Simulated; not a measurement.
# Structure: IrCl₃ monolayer

IrCl₃ monolayer; a = 6.137 Å in the plane. This is the relaxed structure, by PBE.

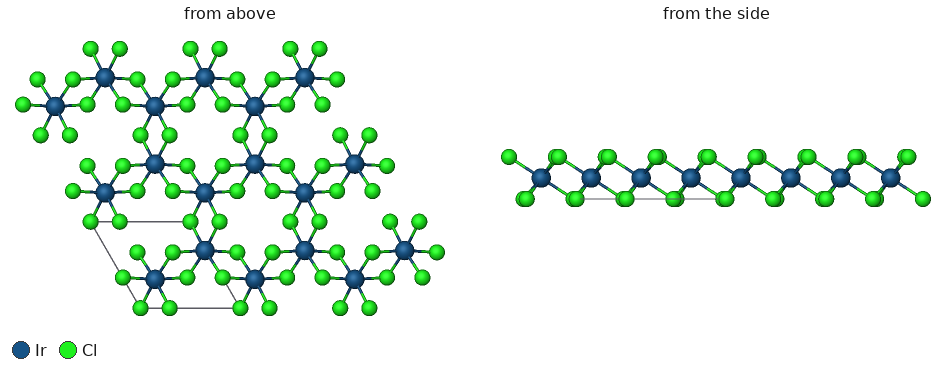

From bottom to top the planes hold Cl, Ir, Cl, and the layer measures 2.59 Å from the lowest to the highest nuclei. Each Ir has six Cl neighbours, 2.37 Å away, at the corners of an octahedron. Seen from above, the upper and lower neighbours of Ir show at different places, turned by about 60°, which tells the octahedron from a prism.

Run time: 45 s on 4 threads of Arm Neoverse V1, shared host (cell relaxation, PBE, IrCl3, 8 atoms, k-mesh 6×6×1, cutoff 420 eV).
